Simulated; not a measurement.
# GdBi₂BrO₄: which moments are parallel?

GdBi₂BrO₄ in the tetragonal space group P4/mmm. Collinear spins, PBEsol+U. Arrows show the moments; their direction in space is only a way to draw them. Other atoms are drawn small. Thin lines mark a cell that repeats in the calculation.

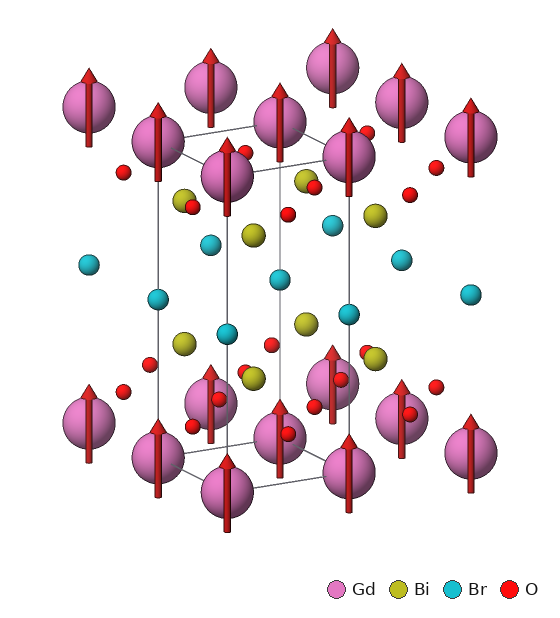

The Gd atoms carry 6.88 μB each, as the program attributes them to the atoms. The cell that ran holds one such atom, so the moments of all Gd atoms are parallel by construction. Whether this order is the lowest in energy takes runs of other orders to tell.

Cost of the run (SCF, PBEsol+U, spin-polarised, GdBi2BrO4, 8 atoms, k-mesh 8×8×4, cutoff 420 eV): 17 s of wall time on 4 threads of Arm Neoverse V1, shared host.
